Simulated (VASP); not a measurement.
# Neighbours in NiSb, shell by shell

NiSb (space group P6₃/mmc, No. 194), with a = 3.797 Å and c = 4.971 Å. This is the relaxed structure, by PBEsol+U with D3(BJ) dispersion in VASP.

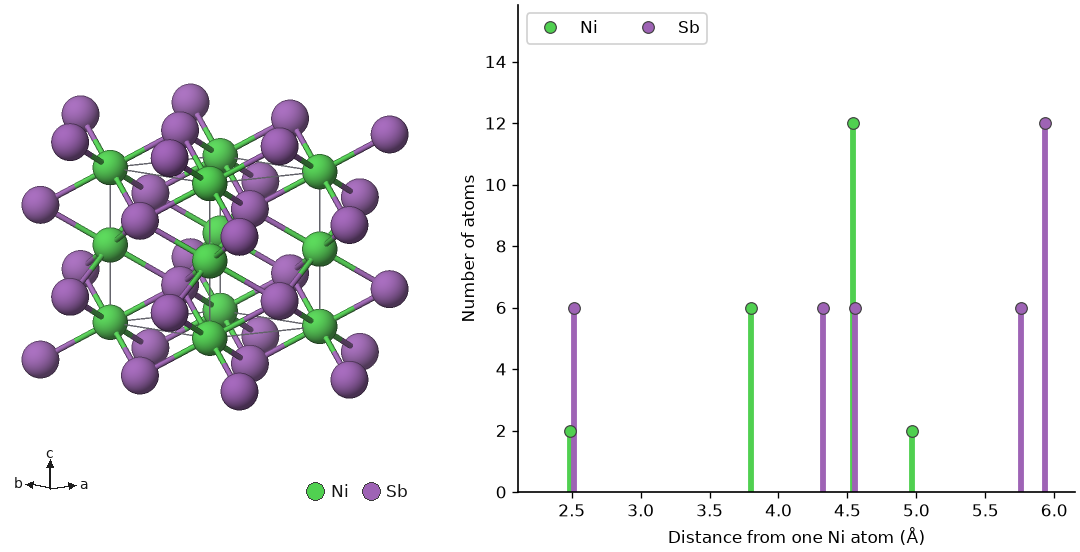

Counting outward from one Ni, the atoms come in shells: 2 Ni at 2.49 Å, 6 Sb at 2.52 Å, 6 Ni at 3.80 Å and 6 Sb at 4.33 Å. These are the distances at which a pair distribution function of the crystal peaks. The nearest atoms are Ni themselves.

| distance (Å) | element | atoms |
| --- | --- | --- |
| 2.486 | Ni | 2 |
| 2.520 | Sb | 6 |
| 3.797 | Ni | 6 |
| 4.325 | Sb | 6 |
| 4.538 | Ni | 12 |
| 4.557 | Sb | 6 |
| 4.971 | Ni | 2 |
| 5.756 | Sb | 6 |
| 5.932 | Sb | 12 |

The relaxed cell's volume is 10.2 % smaller than the measured one.

Cost of the run (VASP, cell relaxation, PBEsol+U+D3(BJ), spin-polarised, NiSb, 4 atoms, k-mesh 7×7×5, cutoff 400 eV): 29 s of wall time on 8 MPI ranks of Intel Xeon Platinum 8259CL at 2.50GHz (Skylake/Cascade Lake), shared host.
